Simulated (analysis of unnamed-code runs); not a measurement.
# Charge states of Ca_Al in Al₂O₃

Ca on an Al site (Ca_Al) in Al₂O₃ (R3̄c), in a supercell of 80 atoms. The energies are PBEsol results of Quantum ESPRESSO. Formation energies are given with chemical potentials of the pure elements. For Al that is the Al-rich limit. Other conditions shift all charge states alike, by an amount that depends on the compounds of Ca too. Each straight piece belongs to one charge state, whose charge is the slope; dots mark the transition levels.

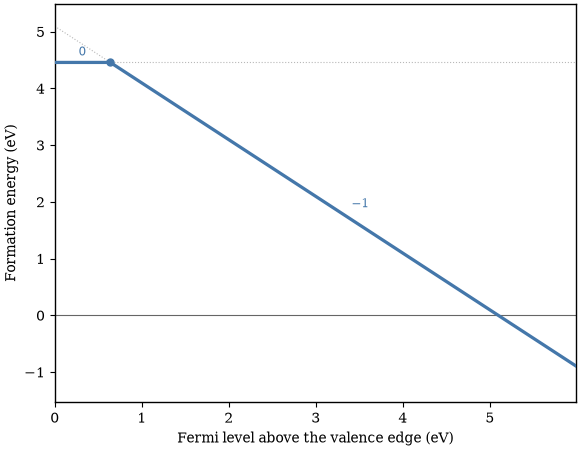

## Exercises

1. Which charge state is the lowest with the Fermi level 1.2 eV above the valence edge, and what does the defect cost there?
2. Where is the level ε(0/−1)?
3. Does it act as a donor or an acceptor when the Fermi level is in the middle of the gap?

## Answers

1. −1, at 3.90 eV.
2. 0.64 eV above the valence edge, which is 5.35 eV below the conduction edge.
3. As an acceptor: it is negatively charged.

Where a line runs below zero the crystal would take up the defect until the Fermi level has moved. Charge states from 0 to −1 were run. Charged states carry corrections for the periodic images and the potential's zero, of up to 0.14 eV. The gap of 5.99 eV is that of PBEsol, which is as a rule too small; with a hybrid functional levels can move by an eV or more too. The chemical potential of Ca is that of the pure element; where a compound with the host's elements holds it more firmly, the true limit is lower, which raises all these energies alike and leaves the levels alone.

Unless a measurement is named, the values are calculated.

Measured cost of this study's runs, whether or not they are used above (Quantum ESPRESSO's pw.x and pp.x, relaxation of atoms and post-processing, CaAl31O48, 80 atoms, cutoff 544.2 eV), all on 4 MPI ranks of Arm Neoverse V2, shared host:

| level | charge | wall time |
| --- | --- | --- |
| PBEsol | -1 | 13 min |
| PBEsol, spin-polarised | 0 | 18 min |
